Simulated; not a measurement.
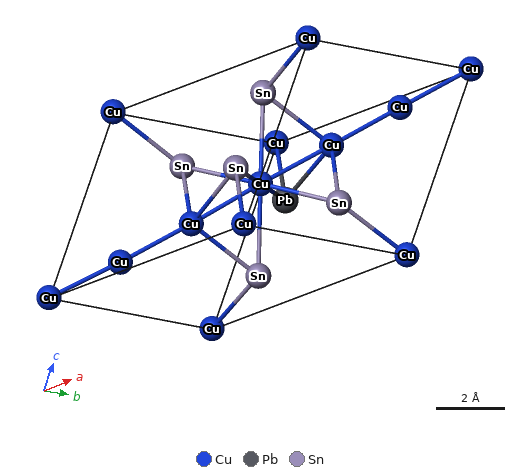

The structure as given in the input (ball-and-stick view of the cell of the calculation, seen at an oblique angle). An atom can appear more than once, as a periodic image. Near neighbours in the periodic cell (some may lie outside the picture): Cu has 2 Cu at 2.49 to 2.53 Å, 1 Pb at 2.75 Å and 5 Sn at 2.66 to 2.73 Å; Pb has 6 Cu at 2.75 Å; Sn has 6 Cu at 2.66 to 2.73 Å.

**Single-point calculation of Cu$_{6}$Sn$_{5}$Pb**

The run: single-point calculation of Cu$_{6}$Sn$_{5}$Pb (R32, 12 atoms in the cell). Method and program: DFT, PBEsol, plane waves, PAW, Ueff = 4 eV on Cu d, no spin polarisation.

The structure derives from an entry of the Crystallography Open Database.

## The program's output
```
Cu: projections on atomic orbitals take those of the free atom [Ne] 3s2 3p6 3d10 4s1, of charge +0.00 (hamiltonian.pseudopotentials.projection_atoms); the dataset's partial waves leave at most 2.0e-6 of an orbital's norm unspanned inside its sphere
Pb: projections on atomic orbitals take those of the free atom [Xe 4f14] 5d10 6s2 6p2, of charge +0.00 (hamiltonian.pseudopotentials.projection_atoms); the dataset's partial waves leave at most 2.1e-5 of an orbital's norm unspanned inside its sphere
Sn: projections on atomic orbitals take those of the free atom [Kr] 4d10 5s2 5p2, of charge +0.00 (hamiltonian.pseudopotentials.projection_atoms); the dataset's partial waves leave at most 5.0e-6 of an orbital's norm unspanned inside its sphere
Engine: dft, x86_64-unknown-linux-gnu
Pseudopotentials: kind: paw
Pseudopotential: Cu, paw, valence charge 19, recommended cutoff 420 eV (normal), Cu.paw
Pseudopotential: Pb, paw, valence charge 14, recommended cutoff 420 eV (normal), Pb.paw
Pseudopotential: Sn, paw, valence charge 14, recommended cutoff 420 eV (normal), Sn.paw
Functional definition: PBEsol
  exchange = pbesol_x
  correlation = pbesol_c
Crystal: 12 atoms, lattice volume = 223.548 Å³
Basis set: ecut = 420 eV, 4319 PW (Γ), exchange–correlation on 90×90×90 points (8 copies of the dense FFT grid, shifted against one another)
Bands: 119, of which v1, the nominal top of the filled ones, is band 99 counted from 1 (98 counted from 0)
Symmetry: 6 space group operations
Space group: R32 (ITA 155), of the structure as read, at distance tolerance 6.1e-5 Å
k-points: 32 of 216 (time reversal used)
Non-local potential: Cu, projectors of the file, l = 0: 3, l = 1: 2, l = 2: 3, l = 3: 1
Non-local potential: Pb, projectors of the file, l = 0: 2, l = 1: 2, l = 2: 2, l = 3: 2
Non-local potential: Sn, projectors of the file, l = 0: 2, l = 1: 2, l = 2: 2, l = 3: 2
PAW form: soft (Blöchl's): semilocal exchange-correlation on the pseudo side does not see the compensation charge
PAW frozen core: Cu, regenerated for the run's functional, and the local potential with it (the file was generated under x = pbe(κ = 0.804, μ = 0.2195149727645171), c = pbe(β = 0.06672455060314922))
PAW frozen core: Pb, regenerated for the run's functional, and the local potential with it (the file was generated under x = pbe(κ = 0.804, μ = 0.2195149727645171), c = pbe(β = 0.06672455060314922))
PAW frozen core: Sn, regenerated for the run's functional, and the local potential with it (the file was generated under x = pbe(κ = 0.804, μ = 0.2195149727645171), c = pbe(β = 0.06672455060314922))
PAW one-centre angular grid: Cu, 590 points (default); XC on 64 Gauss nodes
PAW one-centre angular grid: Pb, 590 points (default); XC on 64 Gauss nodes
PAW one-centre angular grid: Sn, 590 points (default); XC on 64 Gauss nodes
Initial density: superposition of atomic densities (chi_scale 0.1, normalization cell, long waves of neutral atoms under a Hubbard term (reshape's long-wave potential 0.01 eV rms, cloud 2.85 Å wide))
Initial wavefunctions: pseudopotential atomic-orbital guess
Functional: x = pbesol(κ = 0.804, μ = 0.12345679012345678), c = pbesol(β = 0.046)
SCF iter   1: F=—  HF=-81037.270247 eV  |F-HF|=—  |Δ(HF+E_count)|=         —  Δρ=1.04e-1  dr2=1.71e1  ethr=3.10e-3  ⟨swp⟩=5.6  Hψ=14340  notcnv=0  defer=133
preconditioner: auto → Kerker (q_TF=auto, 2.674 Å⁻¹)  [metal: Δε(μ)=0.032 eV  Ē_g=14.895 eV  σ=0.100 eV  W_gap=0.18  n_scr=64 (ndim 8)  ℏωp=30.4 eV  f_vac=0.000  D(μ)=4.18/eV (n_scr^D=20)]
SCF iter   2: F=—  HF=-81035.942711 eV  |F-HF|=—  |Δ(HF+E_count)|=    1.33e0  Δρ=4.68e-2  dr2=3.77e0  ethr=3.10e-3  ⟨swp⟩=2.2  Hψ=7788  notcnv=0  defer=414
SCF iter   3: F=—  HF=-81034.410332 eV  |F-HF|=—  |Δ(HF+E_count)|=    1.53e0  Δρ=2.78e-2  dr2=1.95e0  ethr=1.90e-3  ⟨swp⟩=2.5  Hψ=7646  notcnv=0  defer=413
SCF iter   4: F=—  HF=-81033.975794 eV  |F-HF|=—  |Δ(HF+E_count)|=   4.35e-1  Δρ=7.63e-3  dr2=3.09e-1  ethr=9.84e-4  ⟨swp⟩=2.7  Hψ=4644  notcnv=0  defer=413
SCF iter   5: F=—  HF=-81033.905255 eV  |F-HF|=—  |Δ(HF+E_count)|=   7.05e-2  Δρ=2.32e-3  dr2=2.75e-2  ethr=1.56e-4  ⟨swp⟩=2.0  Hψ=5222  notcnv=0  defer=413
SCF iter   6: F=—  HF=-81033.898027 eV  |F-HF|=—  |Δ(HF+E_count)|=   7.23e-3  Δρ=8.09e-4  dr2=1.53e-3  ethr=1.39e-5  ⟨swp⟩=2.0  Hψ=4722  notcnv=0  defer=413
SCF iter   7: F=—  HF=-81033.898487 eV  |F-HF|=—  |Δ(HF+E_count)|=   4.60e-4  Δρ=2.98e-4  dr2=2.27e-4  ethr=7.74e-7  ⟨swp⟩=2.0  Hψ=4856  notcnv=0  defer=413
SCF iter   8: F=—  HF=-81033.898462 eV  |F-HF|=—  |Δ(HF+E_count)|=   2.47e-5  Δρ=1.11e-4  dr2=3.93e-5  ethr=1.15e-7  ⟨swp⟩=2.0  Hψ=4897  notcnv=0  defer=413
SCF iter   9: F=—  HF=-81033.898338 eV  |F-HF|=—  |Δ(HF+E_count)|=   1.24e-4  Δρ=2.49e-5  dr2=4.14e-6  ethr=1.98e-8  ⟨swp⟩=2.0  Hψ=5381  notcnv=0  defer=413
SCF iter  10: F=—  HF=-81033.898337 eV  |F-HF|=—  |Δ(HF+E_count)|=   5.88e-7  Δρ=9.65e-6  dr2=3.86e-7  ethr=2.09e-9  ⟨swp⟩=2.0  Hψ=4845  notcnv=0  defer=413
SCF iter  11: F=-81033.898337 eV  HF=-81033.898337 eV  |F-HF|=2.25e-8  |Δ(HF+E_count)|=   3.93e-8  Δρ=3.33e-6  dr2=3.68e-8  ethr=5.05e-11  ⟨swp⟩=12.3  Hψ=20265  notcnv=0
SCF 1 converged in 11 iterations: F = -81033.898337 eV  dr2 = 3.68e-8
  greatest PAW one-centre occupation: 1.000 electrons in one spin orbital (limit 2), on the Cu atom at site 4 (counted from 0), in its partial waves of l = 0
```

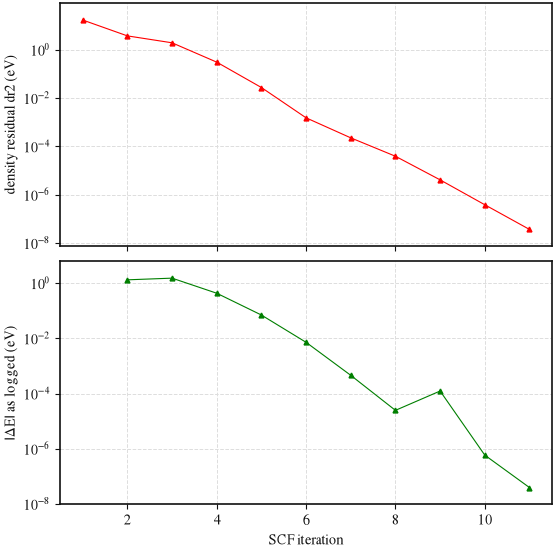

Convergence of the self-consistent field: density residual dr2 and size of the energy change against the SCF iteration. The residual falls at every step.

```
SCF converged after 11 iterations
Free energy (F): -81033.898337 eV
Harris-Foulkes:  -81033.898337 eV  (|F-HF|=2.25e-8)
Internal energy: -81033.880303 eV  (E = F + TS)
E sigma→0 (E₀):  -81033.889320 eV
Entropy (-TS):   -0.018034 eV (-1.503 meV/atom)
Fermi energy:    13.313481 eV
--- Per-component energies (eV) ---
  E_band       = -2880.224300
  E_kinetic    = 3041.302531
  E_local      = -35159.171110  (includes V_loc(G=0)·N_el)
  E_nonlocal   = 2582.641529
  E_hartree    = 16475.261932
  E_xc         = -2649.410736
  E_vxc        = -1310.617142  (∫ρ·V_xc dr)
  E_hubbard    = 2.387773  (on-site DFT+U / exact-exchange correction)
  E_vhub       = -112.769508  (the Hubbard potential's part of the band-sum identity)
  E_paw        = -40376.214546  (= ΣΔE_a)
  E_vpaw       = -4872.160203  (= ΣTr[D̂ρ^β])
  E_aug_tail   = 0.001612  (compensation charges beyond the density's cutoff)
  E_ewald      = -24953.402817
  E_core_change = 2.723529  (= ΣΔE_core)
  E_smearing   = -0.018034  (= −TS)
  E_closure    = 0.000000  (closes the sum)
  Σ components = -81033.898337   (vs F -81033.898337, Δ=0.00e0)
--- Forces (eV/Å), atoms counted from 1 ---
  atom   1  Cu     0.00295498    -0.00437723    -0.00077456
  atom   2  Cu    -0.00526828    -0.00037047    -0.00077456
  atom   3  Cu     0.00231331     0.00474770    -0.00077456
  atom   4  Cu    -0.00231331     0.00474770     0.00077456
  atom   5  Cu     0.00526828    -0.00037047     0.00077456
  atom   6  Cu    -0.00295498    -0.00437723     0.00077456
  atom   7  Pb    -0.00000000    -0.00000000    -0.00000000
  atom   8  Sn    -0.00000000    -0.00000000     0.00221481
  atom   9  Sn    -0.00000000    -0.00000000    -0.00221481
  atom  10  Sn    -0.00926661    -0.00535008     0.00000000
  atom  11  Sn     0.00926661    -0.00535008     0.00000000
  atom  12  Sn     0.00000000     0.01070016     0.00000000
  max |Σ_I F_I| component: 1.21e-17 eV/Å
--- Stress (GPa, compression-positive) ---
        1.052793      -0.000000       0.000000
       -0.000000       1.052793      -0.000000
        0.000000      -0.000000       0.643217
  P = ⅓ Tr σ = 0.9163 GPa (9.163 kbar)
--- Band table (eV; the first three rows and the last of 32) ---
  k-point 0: bands = ["-98.8093", "-98.8074", "-98.8074", "-98.8043", "-98.8043", "-98.8035", "-56.3653", "-56.3652", "-56.3652", "-56.3630", "-56.3630", "-56.3617", "-56.3600", "-56.3587", "-56.3587", "-56.3579", "-56.3567", "-56.3564", "-56.3564", "-56.3409", "-56.3409", "-56.3050", "-56.3050", "-56.2870", "-8.0659", "-8.0659", "-8.0505", "-8.0505", "-8.0370", "-8.0352", "-8.0124", "-8.0091", "-8.0091", "-8.0006", "-8.0006", "-7.9984", "-7.9984", "-7.9937", "-7.9910", "-7.9910", "-7.9887", "-7.9770", "-7.9770", "-7.9730", "-7.9671", "-7.9671", "-7.9638", "-7.9596", "-7.9596", "-3.5374", "-3.5374", "-3.5123", "-3.5123", "-3.4897", "2.0407", "4.8249", "5.5507", "5.5762", "5.5762", "7.4373", "7.6342", "7.6342", "7.6687", "7.7315", "7.8062", "7.8256", "7.8352", "7.8352", "7.8681", "7.8681", "8.2238", "8.2238", "8.5053", "8.5329", "8.5334", "8.5334", "8.6658", "8.6658", "8.7011", "8.7146", "8.7146", "8.7349", "8.7349", "8.7433", "8.9482", "8.9482", "9.2772", "9.2772", "9.4344", "9.5335", "9.5335", "9.5504", "10.1568", "10.1568", "10.8179", "10.9566", "10.9566", "10.9588", "11.3572", "14.6107", "14.6107", "15.6314", "15.6314", "16.7668", "17.2700", "17.7155", "17.8198", "17.8198", "17.8812", "19.3265", "19.5674", "19.5674", "20.6283", "20.6283", "20.8844", "20.8844", "21.0357", "21.0357", "21.6258"]
  k-point 1: bands = ["-98.8093", "-98.8080", "-98.8068", "-98.8046", "-98.8040", "-98.8035", "-56.3653", "-56.3652", "-56.3652", "-56.3633", "-56.3627", "-56.3617", "-56.3600", "-56.3591", "-56.3584", "-56.3575", "-56.3565", "-56.3565", "-56.3564", "-56.3457", "-56.3356", "-56.3105", "-56.2999", "-56.2876", "-8.0705", "-8.0628", "-8.0546", "-8.0443", "-8.0372", "-8.0342", "-8.0172", "-8.0129", "-8.0097", "-8.0045", "-8.0018", "-7.9995", "-7.9980", "-7.9949", "-7.9899", "-7.9878", "-7.9866", "-7.9781", "-7.9741", "-7.9717", "-7.9684", "-7.9648", "-7.9631", "-7.9591", "-7.9565", "-3.5377", "-3.5371", "-3.5122", "-3.5121", "-3.4898", "2.1670", "4.6417", "5.2568", "5.5442", "5.6710", "6.9462", "7.4906", "7.6121", "7.6760", "7.8288", "7.8334", "7.8535", "7.8809", "7.8879", "8.0790", "8.2023", "8.2325", "8.3659", "8.4192", "8.4553", "8.5320", "8.5633", "8.6483", "8.6667", "8.6986", "8.7065", "8.7298", "8.7396", "8.8207", "8.8452", "8.8499", "9.0221", "9.2604", "9.2636", "9.3418", "9.4335", "9.5505", "9.5909", "9.8031", "10.0913", "10.6950", "11.4198", "11.6081", "11.6823", "11.9451", "13.4386", "13.7397", "15.5969", "16.0131", "16.1833", "17.3164", "17.7415", "17.9523", "18.2402", "18.5425", "18.7760", "18.9635", "19.8134", "19.9143", "19.9395", "20.0039", "20.3480", "20.5873", "20.8031", "20.8549"]
  k-point 2: bands = ["-98.8092", "-98.8085", "-98.8062", "-98.8049", "-98.8039", "-98.8036", "-56.3653", "-56.3652", "-56.3652", "-56.3635", "-56.3623", "-56.3618", "-56.3600", "-56.3595", "-56.3582", "-56.3569", "-56.3566", "-56.3565", "-56.3555", "-56.3499", "-56.3302", "-56.3161", "-56.2955", "-56.2892", "-8.0729", "-8.0636", "-8.0541", "-8.0411", "-8.0385", "-8.0326", "-8.0250", "-8.0195", "-8.0105", "-8.0070", "-8.0033", "-8.0022", "-7.9978", "-7.9945", "-7.9911", "-7.9875", "-7.9824", "-7.9753", "-7.9711", "-7.9697", "-7.9679", "-7.9638", "-7.9629", "-7.9569", "-7.9514", "-3.5377", "-3.5372", "-3.5121", "-3.5117", "-3.4899", "2.5355", "3.9813", "5.0629", "5.4746", "5.8201", "6.4509", "7.5203", "7.6188", "7.6926", "7.7697", "7.8962", "7.9045", "7.9256", "7.9526", "8.1683", "8.2694", "8.3005", "8.3192", "8.4348", "8.4689", "8.4992", "8.5547", "8.6420", "8.6503", "8.6653", "8.7032", "8.7514", "8.9134", "8.9406", "8.9616", "9.0065", "9.0074", "9.1526", "9.2095", "9.2236", "9.3318", "9.4411", "9.4916", "9.7703", "10.3764", "11.5792", "11.9023", "12.1049", "12.6251", "12.7883", "12.8054", "13.2575", "14.7355", "15.5337", "15.9344", "16.0645", "16.7851", "17.4812", "17.5623", "18.3831", "18.4256", "19.2080", "19.3940", "19.6527", "19.7450", "19.8162", "20.0506", "20.5165", "20.7125", "21.0581"]
  k-point 31: bands = ["-98.8090", "-98.8090", "-98.8059", "-98.8052", "-98.8038", "-98.8038", "-56.3652", "-56.3652", "-56.3652", "-56.3636", "-56.3620", "-56.3620", "-56.3597", "-56.3597", "-56.3581", "-56.3567", "-56.3567", "-56.3565", "-56.3532", "-56.3532", "-56.3266", "-56.3197", "-56.2919", "-56.2919", "-8.0824", "-8.0824", "-8.0429", "-8.0429", "-8.0402", "-8.0402", "-8.0312", "-8.0209", "-8.0119", "-8.0119", "-8.0060", "-8.0054", "-8.0037", "-7.9944", "-7.9944", "-7.9786", "-7.9786", "-7.9759", "-7.9624", "-7.9624", "-7.9586", "-7.9586", "-7.9575", "-7.9493", "-7.9493", "-3.5354", "-3.5354", "-3.5120", "-3.5120", "-3.4906", "3.3088", "3.7530", "4.8510", "5.4238", "5.4442", "5.4442", "7.0632", "7.0632", "7.7726", "7.7860", "7.7860", "7.7866", "8.3365", "8.3365", "8.3548", "8.3548", "8.3903", "8.4411", "8.4411", "8.4418", "8.5617", "8.5718", "8.5718", "8.5828", "8.5983", "8.5983", "8.6484", "8.6484", "8.8036", "8.8396", "8.8473", "8.8473", "9.1862", "9.1862", "9.2893", "9.3352", "9.3352", "9.3423", "11.5873", "11.5873", "11.8611", "12.0797", "12.0797", "12.1293", "14.9453", "15.2672", "15.5695", "15.5856", "15.5856", "15.6766", "15.6766", "15.8514", "15.8514", "15.8601", "17.2598", "17.2598", "18.1548", "18.1614", "18.9202", "18.9202", "19.0213", "19.0213", "20.1230", "20.2419", "20.3957"]
Occupation matrices written to [file]
```

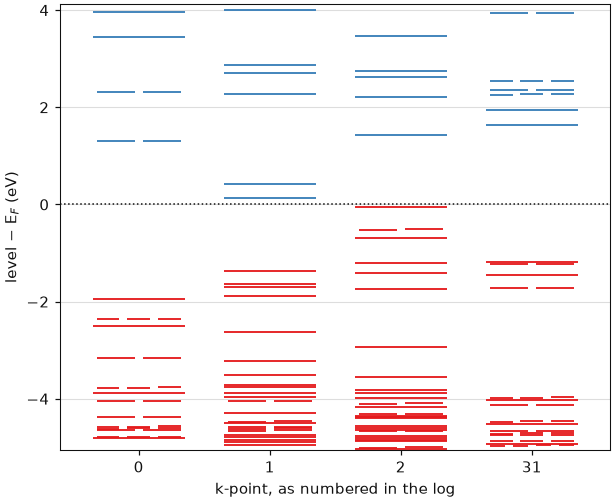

Kohn–Sham levels near the Fermi level (dotted) at the few k-points that the log prints; levels within 0.02 eV of each other stand side by side. The system is metallic on the full mesh.

This output came from the following input.

## Input file
```yaml
crystal:
  lattice:
    - [-2.0693732553, -3.584259618, -5.0232148134]
    - [-2.0693732553, 3.584259618, -5.0232148134]
    - [4.1387465106, 0.0, -5.0232148134]
  atoms:
    - { symbol: Cu, position: [0.3338252188, 0.3413682556, 0.3270486401] }
    - { symbol: Cu, position: [0.9937153068, 0.0004918854, 0.0080349222] }
    - { symbol: Cu, position: [0.6747015889, 0.6603819734, 0.6671585521] }
    - { symbol: Cu, position: [0.5062846932, 0.4919650778, 0.4995081146] }
    - { symbol: Cu, position: [0.1661747812, 0.1729513599, 0.1586317444] }
    - { symbol: Cu, position: [0.8252984111, 0.8328414479, 0.8396180266] }
    - { symbol: Pb, position: [0.25, 0.9166666667, 0.5833333333] }
    - { symbol: Sn, position: [0.9159351971, 0.5826018637, 0.2492685304] }
    - { symbol: Sn, position: [0.5840648029, 0.2507314696, 0.9173981363] }
    - { symbol: Sn, position: [0.0856587326, 0.4166666667, 0.7476746007] }
    - { symbol: Sn, position: [0.75, 0.081007934, 0.418992066] }
    - { symbol: Sn, position: [0.4143412674, 0.7523253993, 0.0833333333] }
basis:
  ecutwfc: 420
kpoints:
  mp_grid: { grid: [6, 6, 6] }
hamiltonian:
  xc: pbesol
  hubbard: { sites: [{ species: Cu, l: d, u_eff: 4.0 }], double_counting: fll }
scf:
  occupations: { method: gaussian, width: 0.1 }
output:
  forces: true
  eigenvalues: true
  stress: true
```

Command:
```bash
dft run input.yaml --threads 2 --pin off --max-ram 5120MiB --backend cpu --events-out ev --progress --plain --runs-dir out
```

## Results in brief

| quantity | value |
| --- | --- |
| outcome | converged |
| space group (tolerance 0.01 Å) | R32 (155) |
| electrons treated | 198 |
| free energy | −81033.8983 eV |
| Fermi energy | 13.313 eV |
| gap on the k-point mesh | none (metallic) |
| pressure | 0.92 GPa |
| largest force (length of the vector) | 0.011 eV/Å |
| hardware | 2 threads of Intel Xeon @ 2.50GHz (Skylake/Cascade Lake), 189 GiB of memory available, shared host |
| wall time | 1.8 min (CPU time 3.6 min) |
| peak memory | 1.3 GiB |

Settings chosen away from the usual ones: hamiltonian.hubbard set to {"sites": [{"species": "Cu", "l": "d", "u_eff": 4.0}], "double_counting": "fll"}. Spin–orbit coupling is left out, which matters for Pb.
